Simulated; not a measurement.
# Run report: CH6AlFOS, geometry relaxation

The run: geometry relaxation of CH6AlFOS. Method and program: RKS PBE0-D4/def2-SVP.

The input holds or restrains some coordinates. Figures and captions count atoms from 1; the log counts them from 0 in places.

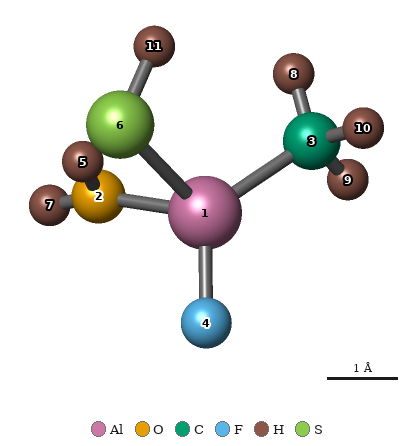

**Figure 1.** The starting structure (ball-and-stick view, seen at a tilt; atoms are numbered from 1 in the order of the input). Sticks mark near contacts.

**The input**
```yaml
crystal:
  periodic: [false, false, false]
  atoms:
    - {symbol: Al, position_ang: [-0.409200, 0.388900, 0.493800]}
    - {symbol: O, position_ang: [1.121000, 1.312900, 0.210100]}
    - {symbol: C, position_ang: [-1.139300, -0.521200, -1.104600]}
    - {symbol: F, position_ang: [-1.277200, 1.268500, 1.596600]}
    - {symbol: H, position_ang: [1.468200, 0.434800, 0.872600]}
    - {symbol: S, position_ang: [1.119900, -1.055900, 1.666400]}
    - {symbol: H, position_ang: [1.723000, 2.035000, 0.021300]}
    - {symbol: H, position_ang: [-0.380200, -0.880000, -1.802100]}
    - {symbol: H, position_ang: [-1.787200, 0.154900, -1.664400]}
    - {symbol: H, position_ang: [-1.759100, -1.380600, -0.843800]}
    - {symbol: H, position_ang: [1.320100, -1.757200, 0.553900]}
basis:
  gaussian: {orbitals: def2-SVP}
hamiltonian: {xc: pbe0, dispersion: d4}
relax: {f_tol: 0.04, max_steps: 150, escape_saddle: false, constraints: [{distance: [0, 5]}, {distance: [1, 4]}, {distance: [0, 1]}, {distance: [4, 5]}]}
```

Machine: 8 threads of Arm Neoverse V1, 23 GiB of memory available, shared host.

Run as:
```bash
dft run in.yaml --threads 8 --pin off --events-out ev --progress --plain --max-ram 19148MiB
```

**Log**
```
Functional definition: PBE0
  name "PBE0"
  cite "Adamo & Barone, J. Chem. Phys. 110, 6158 (1999) doi:10.1063/1.478522"
  cite "Perdew, Burke & Ernzerhof, Phys. Rev. Lett. 77, 3865 (1996) doi:10.1103/PhysRevLett.77.3865"
  parent pbe
  parameter a = 0.25
  parameter kappa = 0.804
  parameter beta = 0.06672455060314922
  exchange = (1 - a)*pbe_x(kappa = kappa, mu = beta*pi^2/3) + a*exact_x
  correlation = pbe_c(beta = beta)
1107 factors; integrals over basis functions are off by at most 2.8e-4 eV
mean field evaluation 1: about -23303.1945 eV, gradient 6.7e1 eV
mean field evaluation 2: about -23297.3672 eV, gradient 8.7e1 eV
mean field evaluation 4: about -23311.8757 eV, gradient 2.6e0 eV
mean field evaluation 8: about -23311.9068 eV, gradient 9.9e-2 eV
mean field evaluation 16: about -23311.9068 eV, gradient 2.4e-5 eV
mean field -23311.90680457 eV, -856.6967736900 hartree, gradient 2.4e-5 eV, S^2 0.000000; 0 other end points of the search recorded, 0 dependent functions left out
the calculation of the forces begins
reference -23311.90683428 eV, -856.6967747817 hartree; 29, 29 occupied and 79, 79 virtual orbitals, 1107 factors
relax step   1: F+E_penalty+E_count = -23312.09857807 eV  Δ(F+E_penalty+E_count) = +0.000e0 eV  max|allowed force component| = 1.100e0 eV/Å  Δτ_max = 0.0000 Å  (26 SCF iters, accepted)
  distance Al 0 - S 5 held at 2.408440 Å   reaction = +2.9700e-1 eV/Å
  distance O 1 - H 4 held at 1.153479 Å   reaction = +4.7715e-1 eV/Å
  distance Al 0 - O 1 held at 1.809910 Å   reaction = -6.6503e-1 eV/Å
  distance H 4 - S 5 held at 1.724418 Å   reaction = -2.2371e-1 eV/Å
these checks for a lower state are left out or cut short: starts, cluster_reference, orbital_swaps, neighbouring_geometries, increment
1107 factors; integrals over basis functions are off by at most 2.9e-4 eV
mean field -23312.04253049 eV, -856.7017615255 hartree, gradient 8.1e-6 eV, S^2 0.000000; 0 other end points of the search recorded, 0 dependent functions left out
[... from here on the field's lines of each further geometry are left out, up to the last ...]
relax step   2: F+E_penalty+E_count = -23312.23351982 eV  Δ(F+E_penalty+E_count) = -1.349e-1 eV  max|allowed force component| = 4.652e-1 eV/Å  Δτ_max = 0.1902 Å  (29 SCF iters, accepted)
relax step   3: F+E_penalty+E_count = -23312.24297641 eV  Δ(F+E_penalty+E_count) = -9.457e-3 eV  max|allowed force component| = 5.583e-1 eV/Å  Δτ_max = 0.1539 Å  (29 SCF iters, accepted)
relax step   4: F+E_penalty+E_count = -23312.27406390 eV  Δ(F+E_penalty+E_count) = -3.109e-2 eV  max|allowed force component| = 2.645e-1 eV/Å  Δτ_max = 0.0760 Å  (27 SCF iters, accepted)
relax step   5: F+E_penalty+E_count = -23312.30351539 eV  Δ(F+E_penalty+E_count) = -2.945e-2 eV  max|allowed force component| = 7.176e-1 eV/Å  Δτ_max = 0.1621 Å  (27 SCF iters, accepted)
relax step   6: F+E_penalty+E_count = -23312.31377225 eV  Δ(F+E_penalty+E_count) = -1.026e-2 eV  max|allowed force component| = 1.875e-1 eV/Å  Δτ_max = 0.0216 Å  (29 SCF iters, accepted)
relax step   7: F+E_penalty+E_count = -23312.32605583 eV  Δ(F+E_penalty+E_count) = -1.228e-2 eV  max|allowed force component| = 3.129e-1 eV/Å  Δτ_max = 0.0922 Å  (29 SCF iters, accepted)
relax step   8: F+E_penalty+E_count = -23312.32681653 eV  Δ(F+E_penalty+E_count) = -7.607e-4 eV  max|allowed force component| = 1.171e0 eV/Å  Δτ_max = 0.1616 Å  (29 SCF iters, accepted)
relax step   9: F+E_penalty+E_count = -23312.34511640 eV  Δ(F+E_penalty+E_count) = -1.830e-2 eV  max|allowed force component| = 6.977e-2 eV/Å  Δτ_max = 0.0545 Å  (29 SCF iters, accepted)
relax step  10: F+E_penalty+E_count = -23312.34508634 eV  Δ(F+E_penalty+E_count) = +3.006e-5 eV  max|allowed force component| = 6.166e-2 eV/Å  Δτ_max = 0.0246 Å  (29 SCF iters, rejected (line search))
the calculation of the forces begins
reference -23312.15520508 eV, -856.7059022404 hartree; 29, 29 occupied and 79, 79 virtual orbitals, 1107 factors
relax step  11: F+E_penalty+E_count = -23312.34579444 eV  Δ(F+E_penalty+E_count) = -6.780e-4 eV  max|allowed force component| = 1.250e-2 eV/Å  Δτ_max = 0.0118 Å  (29 SCF iters, accepted)
  distance Al 0 - S 5 held at 2.408440 Å   reaction = +2.9249e-1 eV/Å
  distance O 1 - H 4 held at 1.153479 Å   reaction = +2.8758e-1 eV/Å
  distance Al 0 - O 1 held at 1.809910 Å   reaction = -1.1655e0 eV/Å
  distance H 4 - S 5 held at 1.724418 Å   reaction = -5.1877e-1 eV/Å
1107 factors; integrals over basis functions are off by at most 3.1e-4 eV
mean field evaluation 96: about -23312.1543 eV, gradient 5.9e-1 eV
```

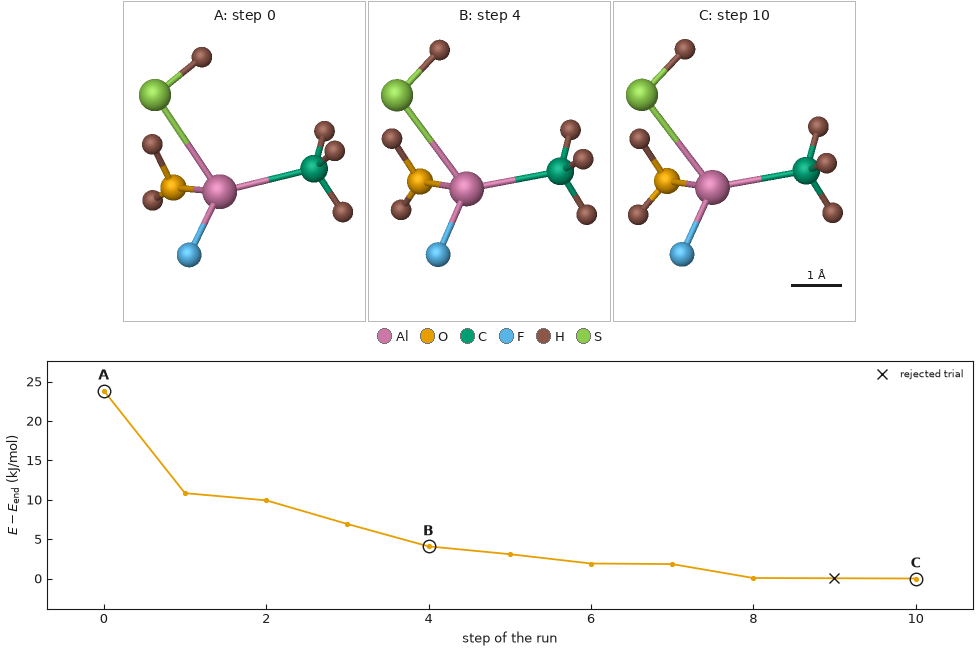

**Figure 2.** Frames of the restrained relaxation (ball-and-stick view, seen at a tilt) above the curves, on which the letters mark them (the first geometry is step 0 here and step 1 in the log).

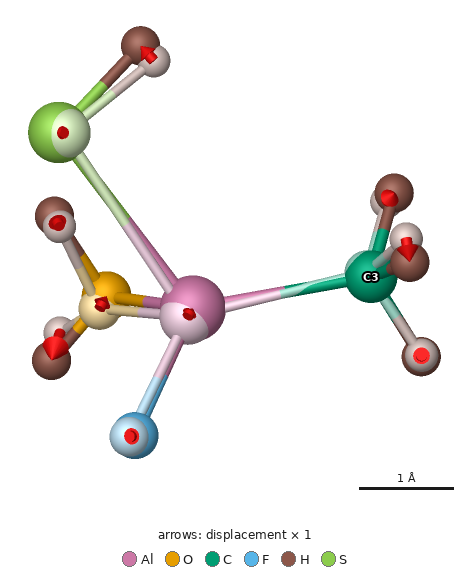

**Figure 3.** Start (faint) and end (solid) with the displacements as red arrows, at true length (ball-and-stick view, seen at a tilt). The two geometries are laid on each other by the best rigid fit. After 10 geometry steps the energy has fallen by 23.9 kJ/mol. The largest force component goes from 1.1 to 0.012 eV/Å. The line search rejected the trial step at point 9 (counted from 0) and went back. H7 moves most after the best rigid fit: 0.51 Å. Largest moves by element: H 0.51 Å, O 0.17 Å, F 0.15 Å, Al 0.12 Å, S 0.10 Å, C 0.06 Å. Distances before and after: Al1–C3 1.979 → 1.936 Å, Al1–F4 1.656 → 1.679 Å, S6–H11 1.330 → 1.352 Å, C3–H10 1.091 → 1.102 Å. Among the angles that change: Al1–O2–H7 161.1° → 124.1°, Al1–O2–H5 77.0° → 84.2°, C3–Al1–S6 110.6° → 117.1°. (Atoms are counted from 1 in the order of the input.)

```
mean field -23312.15517545 eV, -856.7059011513 hartree, gradient 6.9e-6 eV, S^2 0.000000; 1 other end points of the search recorded, 0 dependent functions left out
the calculation of the forces begins
reference -23312.15520508 eV, -856.7059022404 hartree; 29, 29 occupied and 79, 79 virtual orbitals, 1107 factors
Total energy: -23312.34582408 eV, -856.7129073594 hartree
Atom 0 at    -0.352468     0.331768     0.399376 Å, force    -0.818753    -0.721970     0.360479 eV/Å
Atom 1 at     1.200057     1.211297     0.096278 Å, force     1.109935     0.362732    -0.016567 eV/Å
Atom 2 at    -1.196275    -0.510114    -1.125872 Å, force    -0.005261     0.000694     0.003984 eV/Å
Atom 3 at    -1.218830     1.308658     1.454717 Å, force     0.012100    -0.011262    -0.012342 eV/Å
Atom 4 at     1.648258     0.426307     0.812812 Å, force     0.031896     0.613081    -0.447426 eV/Å
Atom 5 at     1.200251    -1.002588     1.667895 Å, force    -0.329972    -0.264463     0.110013 eV/Å
Atom 6 at     1.368367     2.122594     0.368748 Å, force    -0.004547     0.009960     0.005380 eV/Å
Atom 7 at    -0.479641    -1.061511    -1.755328 Å, force     0.005703     0.002015    -0.000531 eV/Å
Atom 8 at    -1.691766     0.239165    -1.765584 Å, force    -0.000925    -0.003023    -0.000818 eV/Å
Atom 9 at    -1.970614    -1.224212    -0.801544 Å, force     0.000778     0.003221    -0.001155 eV/Å
Atom 10 at     1.492660    -1.841263     0.648301 Å, force    -0.000954     0.009016    -0.001016 eV/Å
Dipole moment:     0.447751     0.175721    -0.399228 e Å
```

**Trajectory as extended XYZ (Å, eV, eV/Å), 11 frames, from step=1 to step=11**
```
11
Properties=species:S:1:pos:R:3:forces:R:3 step=1 energy=-23312.09858
Al   -0.4092    0.3889    0.4938   -0.6556  -1.0328  -0.6409
O     1.1210    1.3129    0.2101    0.5647  -0.4838   0.2183
C    -1.1393   -0.5212   -1.1046    0.0929   0.4874   0.6436
F    -1.2772    1.2685    1.5966   -0.4312   0.2120   0.2604
H     1.4682    0.4348    0.8726    1.0017   0.6391  -0.2601
S     1.1199   -1.0559    1.6664   -0.4950   0.5314   0.3498
H     1.7230    2.0350    0.0213   -0.1485   0.0670   0.0565
H    -0.3802   -0.8800   -1.8021    0.3706  -0.0511  -0.1277
H    -1.7872    0.1549   -1.6644   -0.2412   0.2981  -0.2450
H    -1.7591   -1.3806   -0.8438   -0.1877  -0.2944   0.2224
H     1.3201   -1.7572    0.5539    0.1293  -0.3730  -0.4773
11
Properties=species:S:1:pos:R:3:forces:R:3 step=2 energy=-23312.23352
Al   -0.4291    0.3661    0.4787   -0.5021  -0.7194  -0.2596
O     1.1131    1.2781    0.2224    1.1457  -0.2417   0.1793
C    -1.1778   -0.4847   -1.1103    0.0273   0.1857   0.1980
F    -1.3460    1.2555    1.5455   -0.2097   0.0873   0.2053
H     1.5620    0.4218    0.8515    0.1872   0.7251  -0.3439
S     1.1282   -1.0329    1.6696   -0.2062  -0.1537  -0.0204
H     1.6789    2.0271    0.0160   -0.2821   0.0656  -0.0037
H    -0.3858   -0.8583   -1.7764    0.0436  -0.0378  -0.0332
H    -1.8053    0.2049   -1.6960   -0.0183   0.0420  -0.0201
H    -1.8118   -1.3397   -0.8333   -0.0358  -0.0686   0.0211
H     1.4737   -1.8377    0.6320   -0.1497   0.1155   0.0771
11
Properties=species:S:1:pos:R:3:forces:R:3 step=3 energy=-23312.24298
Al   -0.3997    0.3341    0.4494   -0.5075  -0.3915   0.5272
O     1.1413    1.2553    0.2206    1.4435   0.1784   0.0789
C    -1.1793   -0.4852   -1.1219    0.0612  -0.0691  -0.0499
F    -1.3430    1.1722    1.5490   -0.1062   0.0860  -0.0224
H     1.6494    0.4553    0.8782   -0.2557   0.6038  -0.4877
S     1.1767   -0.9786    1.7113   -0.3475  -0.6834  -0.5474
H     1.6502    2.0487    0.0170   -0.3689  -0.0252  -0.0307
H    -0.3933   -0.8723   -1.7939   -0.0962  -0.0037  -0.0153
H    -1.8058    0.2157   -1.7020    0.0637  -0.0437   0.0657
H    -1.8194   -1.3363   -0.8303    0.0248   0.0501  -0.0435
H     1.3229   -1.8088    0.6224    0.0887   0.2983   0.5252
11
Properties=species:S:1:pos:R:3:forces:R:3 step=4 energy=-23312.27406
Al   -0.4105    0.3405    0.4664   -0.5341  -0.4526   0.2969
O     1.1340    1.2514    0.2201    1.2862   0.0257   0.1469
C    -1.1750   -0.4824   -1.1124    0.0149  -0.0465  -0.0195
F    -1.3664    1.2126    1.5307   -0.0100  -0.0060  -0.0011
H     1.6352    0.4421    0.8715   -0.1541   0.6339  -0.4875
S     1.1706   -1.0034    1.6890   -0.3134  -0.3907  -0.1309
H     1.6321    2.0476    0.0120   -0.2645   0.0650  -0.0177
H    -0.3961   -0.8764   -1.7873   -0.0416   0.0039   0.0082
H    -1.7893    0.2285   -1.6907    0.0164  -0.0154   0.0226
H    -1.8283   -1.3261   -0.8324    0.0042   0.0275  -0.0236
H     1.3936   -1.8343    0.6330   -0.0040   0.1553   0.2056
11
Properties=species:S:1:pos:R:3:forces:R:3 step=5 energy=-23312.30351
Al   -0.3985    0.3299    0.4589   -0.5337  -0.6498   0.2327
O     1.1652    1.1976    0.1801    1.2137   0.9070  -0.1675
C    -1.1871   -0.4876   -1.1152   -0.0746  -0.0275  -0.0193
F    -1.3114    1.2433    1.5270   -0.0155   0.0018  -0.0063
H     1.6593    0.4218    0.8762   -0.0821   0.6159  -0.3997
S     1.1721   -1.0180    1.6905   -0.2962  -0.1354   0.2027
H     1.4946    2.1123    0.0683   -0.2765  -0.7176   0.1955
H    -0.4257   -0.9421   -1.7705    0.0107   0.0097   0.0206
H    -1.7308    0.2591   -1.7186    0.0040   0.0066   0.0044
H    -1.9134   -1.2793   -0.8614    0.0500   0.0594   0.0377
H     1.4758   -1.8369    0.6645    0.0001  -0.0701  -0.1007
11
Properties=species:S:1:pos:R:3:forces:R:3 step=6 energy=-23312.31377
Al   -0.3911    0.3304    0.4516   -0.5729  -0.6174   0.2698
O     1.1693    1.2049    0.1753    1.0183   0.3592  -0.0869
C    -1.1853   -0.4886   -1.1175   -0.0448  -0.0197  -0.0063
F    -1.3090    1.2388    1.5200   -0.0106   0.0118  -0.0062
H     1.6559    0.4255    0.8727   -0.0429   0.6139  -0.4016
S     1.1763   -1.0155    1.6896   -0.3157  -0.1479   0.1389
H     1.4942    2.1117    0.0899   -0.0916  -0.1875   0.1230
H    -0.4266   -0.9495   -1.7715   -0.0091   0.0057   0.0117
H    -1.7329    0.2548   -1.7221    0.0133  -0.0097   0.0138
H    -1.9088   -1.2762   -0.8452    0.0376   0.0440   0.0094
H     1.4581   -1.8362    0.6570    0.0183  -0.0524  -0.0656
11
Properties=species:S:1:pos:R:3:forces:R:3 step=7 energy=-23312.32606
Al   -0.3741    0.3271    0.4328   -0.6617  -0.6505   0.2870
O     1.1866    1.1990    0.1501    0.9992   0.5216  -0.0966
C    -1.1894   -0.4930   -1.1230   -0.0175  -0.0252   0.0019
F    -1.2836    1.2498    1.4972    0.0066   0.0226  -0.0005
H     1.6539    0.4250    0.8665    0.0214   0.6173  -0.3848
S     1.1826   -1.0172    1.6859   -0.3249  -0.1524   0.1169
H     1.4468    2.1334    0.1659   -0.0629  -0.3129   0.1148
H    -0.4461   -0.9916   -1.7680   -0.0408   0.0139   0.0186
H    -1.7165    0.2561   -1.7393    0.0211  -0.0307   0.0212
H    -1.9348   -1.2502   -0.8239    0.0391   0.0378  -0.0252
H     1.4745   -1.8381    0.6555    0.0204  -0.0414  -0.0533
11
Properties=species:S:1:pos:R:3:forces:R:3 step=8 energy=-23312.32682
Al   -0.3533    0.3287    0.4014   -0.7920  -0.7391   0.3138
O     1.2069    1.1998    0.1136    1.2428   1.4958   0.1894
C    -1.1983   -0.5056   -1.1290   -0.0048  -0.0843  -0.0309
F    -1.2390    1.2840    1.4595    0.0247   0.0138  -0.0065
H     1.6489    0.4253    0.8453    0.0506   0.6156  -0.4157
S     1.1884   -1.0157    1.6729   -0.3105  -0.2309   0.1002
H     1.3899    2.1522    0.3160   -0.2089  -1.1711  -0.1851
H    -0.4852   -1.0647   -1.7619   -0.0747   0.0659   0.0668
H    -1.6936    0.2469   -1.7672    0.0165  -0.0378   0.0164
H    -1.9772   -1.2164   -0.7973    0.0684   0.0658  -0.0448
H     1.5124   -1.8343    0.6466   -0.0122   0.0064  -0.0037
11
Properties=species:S:1:pos:R:3:forces:R:3 step=9 energy=-23312.34512
Al   -0.3540    0.3303    0.3999   -0.8242  -0.6774   0.3728
O     1.1976    1.2140    0.1039    1.0953   0.2910  -0.0763
C    -1.1982   -0.5091   -1.1271   -0.0029  -0.0092   0.0075
F    -1.2219    1.3033    1.4583    0.0097  -0.0233  -0.0198
H     1.6475    0.4219    0.8115    0.0336   0.6559  -0.3902
S     1.1973   -1.0045    1.6697   -0.3121  -0.2567   0.0687
H     1.3773    2.1265    0.3624   -0.0049   0.0180   0.0311
H    -0.4813   -1.0667   -1.7511   -0.0022   0.0016  -0.0023
H    -1.6897    0.2378   -1.7726    0.0080   0.0051   0.0038
H    -1.9771   -1.2184   -0.8022    0.0110   0.0024  -0.0010
H     1.5025   -1.8348    0.6470   -0.0113  -0.0075   0.0058
11
Properties=species:S:1:pos:R:3:forces:R:3 step=10 energy=-23312.34509 accepted=F
Al   -0.3486    0.3318    0.3954   -0.8113  -0.7458   0.3571
O     1.2062    1.2089    0.0970    1.1111   0.3984  -0.0358
C    -1.1963   -0.5103   -1.1274   -0.0158   0.0209  -0.0054
F    -1.2249    1.3108    1.4406    0.0305  -0.0041  -0.0043
H     1.6627    0.4242    0.8086   -0.0301   0.6177  -0.4397
S     1.2035   -0.9969    1.6707   -0.3253  -0.2832   0.1406
H     1.3607    2.1197    0.3793    0.0195   0.0194   0.0000
H    -0.4863   -1.0533   -1.7707    0.0168  -0.0095   0.0026
H    -1.7039    0.2407   -1.7558    0.0020  -0.0019   0.0013
H    -1.9649   -1.2283   -0.7985    0.0013  -0.0089   0.0000
H     1.4917   -1.8472    0.6606    0.0011  -0.0029  -0.0163
11
Properties=species:S:1:pos:R:3:forces:R:3 step=11 energy=-23312.34579
Al   -0.3525    0.3318    0.3994   -0.8188  -0.7220   0.3605
O     1.2001    1.2113    0.0963    1.1099   0.3627  -0.0166
C    -1.1963   -0.5101   -1.1259   -0.0053   0.0007   0.0040
F    -1.2188    1.3087    1.4547    0.0121  -0.0113  -0.0123
H     1.6483    0.4263    0.8128    0.0319   0.6131  -0.4474
S     1.2003   -1.0026    1.6679   -0.3300  -0.2645   0.1100
H     1.3684    2.1226    0.3687   -0.0045   0.0100   0.0054
H    -0.4796   -1.0615   -1.7553    0.0057   0.0020  -0.0005
H    -1.6918    0.2392   -1.7656   -0.0009  -0.0030  -0.0008
H    -1.9706   -1.2242   -0.8015    0.0008   0.0032  -0.0012
H     1.4927   -1.8413    0.6483   -0.0010   0.0090  -0.0010
```

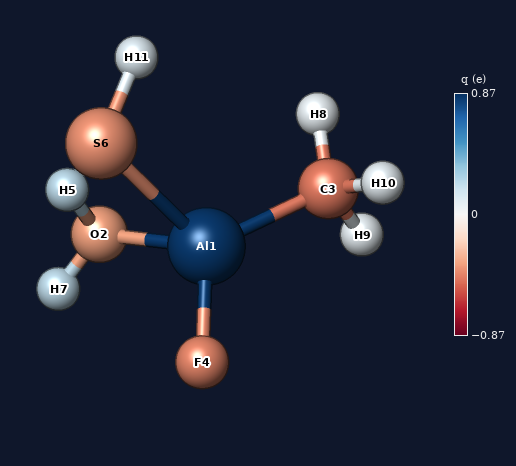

**Figure 4.** Mulliken charges, as the colour of each atom (ball-and-stick view, seen at a tilt; atoms are numbered from 1 in the order of the input; Mulliken charges depend strongly on the basis). By element: Al +0.83, O −0.35, C −0.45, F −0.42, H +0.07 to +0.23 and S −0.39 e.

**Key numbers**

| quantity | value |
| --- | --- |
| outcome | converged under the restraints of the input |
| total energy | −23312.3458 eV |
| mean-field energy | −23312.1552 eV |
| dispersion energy | −0.1906 eV |
| SCF solution under orbital rotations | stable |
| largest force (length of the vector) at the end, held atoms and coordinates included | 1.168 eV/Å |
| dipole moment | 3.00 D |
| wall time | 14 s (CPU time 85 s) |
| peak memory | 0.26 GiB |
